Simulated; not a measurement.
## Nudged elastic band of Si8ClO16 (part 4 of 4)

Si8ClO16 (slab, 25 atoms in the cell); DFT LDA, scalar-relativistic, plane waves, PAW, PAW set soft_1, spin-polarised; cutoff 420 eV, 2×2×1 k-mesh, Fermi–Dirac smearing of 0.02 eV, collinear spins. The structure derives from an entry of the Crystallography Open Database. The input holds or restrains some coordinates. It belongs to a series of runs on one base structure; here: band between the two ends.

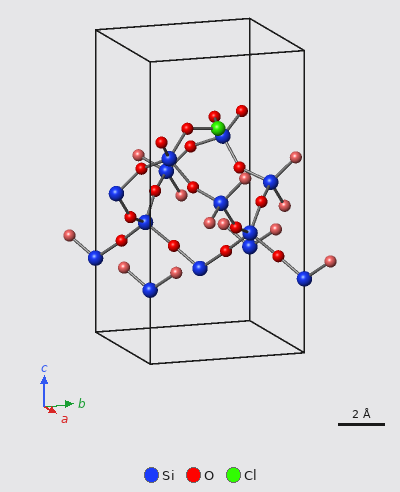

Fig. 1: The structure as given in the input (ball-and-stick view of the cell of the calculation, with the vacuum cut short, seen slightly off an axis; neighbours outside the cell are drawn fainter). An atom can appear more than once, as a periodic image.

The last band as extended XYZ, continued
```
25
Lattice="7.1660 0.0000 0.0000 0.0000 7.1660 0.0000 0.0000 0.0000 19.2703" Properties=species:S:1:pos:R:3:forces:R:3 image=7 energy=-14807.82243
Si    1.9452    1.6548    2.8830   -0.0033  -0.0209   0.0001
Si    3.5907   -0.2812    4.6516   -0.0034   0.0339  -0.0022
O     0.8958    0.8958    1.8958    1.3943   1.3478   2.0952
O     4.7656    5.9538    4.0549   -0.0130  -0.0137   0.0022
O     6.2702    6.2702    1.8958   -1.1288  -1.3860   1.8703
O     3.0474    0.6360    3.4308    0.0051   0.0179  -0.0094
Si    1.3686    5.5718    6.3524   -0.0108   0.0044  -0.0077
Si    3.5830    3.5830    1.0000   -0.0836  -0.0052  -3.2053
O     0.4346    4.3626    5.8106   -0.0098   0.0274  -0.0013
O     4.9214    2.3643    7.6327   -0.0139  -0.0037   0.0005
O     6.1660    2.2135    5.2621    0.0414  -0.0305   0.0051
O     2.2288    5.0591    7.6175   -0.0118   0.0067  -0.0103
Si    5.4746    1.3902    6.4726   -0.0064  -0.0054   0.0277
Si    0.0000    0.0000    1.0000   -0.0392   0.0410  -3.3148
O     4.2219    0.5911    5.8272   -0.0076   0.0025   0.0025
O     0.5268    7.0492    6.3916   -0.0454   0.0007  -0.1494
O     2.3589    5.9869    5.1352   -0.0008  -0.0112  -0.0136
O     6.5351    0.2403    7.1547   -0.0197  -0.0252  -0.0328
Si    5.5272    5.2124    2.8721    0.0208   0.0024   0.0092
Si    0.0196    3.3046    4.6843   -0.0146  -0.0124   0.0142
O     4.4787    4.4787    1.8958    0.9954   1.0106   1.4205
O     1.2630    2.4737    4.0710    0.0150   0.0273  -0.0030
O     2.6873    2.6873    1.8958   -0.9777  -0.9601   1.3306
O     6.5467    4.1162    3.4320   -0.0292  -0.0195  -0.0061
Cl    3.6059    3.7288    7.5010   -0.0531  -0.0291  -0.0204
25
Lattice="7.1660 0.0000 0.0000 0.0000 7.1660 0.0000 0.0000 0.0000 19.2703" Properties=species:S:1:pos:R:3:forces:R:3 image=8 energy=-14807.84189
Si    1.9502    1.6470    2.8768   -0.0061   0.0071  -0.0066
Si    3.5676   -0.3084    4.6182    0.0033  -0.0016  -0.0047
O     0.8958    0.8958    1.8958    1.3075   1.2872   2.0046
O     4.7648    5.9305    4.0577   -0.0019   0.0044   0.0073
O     6.2702    6.2702    1.8958   -1.1339  -1.4082   1.9202
O     3.0615    0.6224    3.3929    0.0045  -0.0035   0.0018
Si    1.3233    5.5624    6.2792   -0.0176  -0.0057   0.0128
Si    3.5830    3.5830    1.0000   -0.0749   0.0076  -3.1494
O     0.3932    4.3309    5.7879    0.0017  -0.0031  -0.0047
O     4.8713    2.3638    7.5727    0.0045  -0.0014  -0.0021
O     6.1338    2.1740    5.2093   -0.0025   0.0057  -0.0041
O     2.1907    5.0835    7.5545   -0.0025  -0.0020  -0.0072
Si    5.4240    1.3739    6.4273   -0.0013  -0.0017   0.0056
Si    0.0000    0.0000    1.0000   -0.0327   0.0539  -3.3382
O     4.1608    0.5693    5.8089   -0.0018  -0.0044  -0.0031
O     0.4468    7.0211    6.2597    0.0046   0.0005   0.0029
O     2.3157    5.9568    5.0543   -0.0030   0.0049   0.0006
O     6.4968    0.2198    7.0827    0.0119  -0.0087  -0.0022
Si    5.5333    5.2046    2.8681   -0.0003  -0.0040  -0.0102
Si   -0.0014    3.2688    4.6584    0.0029   0.0056   0.0022
O     4.4787    4.4787    1.8958    0.8899   0.9593   1.2875
O     1.2666    2.4543    4.0724    0.0012  -0.0021  -0.0005
O     2.6873    2.6873    1.8958   -0.9560  -0.8970   1.2846
O     6.5460    4.0889    3.4010   -0.0010  -0.0009  -0.0003
Cl    3.5391    3.7307    7.4367    0.0033   0.0080   0.0028
```

Results in brief

| quantity | value |
| --- | --- |
| outcome | converged under the restraints of the input |
| highest image above the start | −0.001 eV |
| highest image above the end | 1.484 eV |
| electrons treated | 135 |
| wall time | 20 min (CPU time 61 min) |
| peak memory | 5.8 GiB |

Remarks

The electronic state found may not be the lowest one. Warnings of the run: a screening estimate came out negative during mixing; the PAW datasets were made with another functional. Whether the highest image is a saddle point, and of what order, was not checked.

Hardware used: 4 threads of AMD EPYC 7B13 (Zen 3). The host was shared, and the program was a development build.
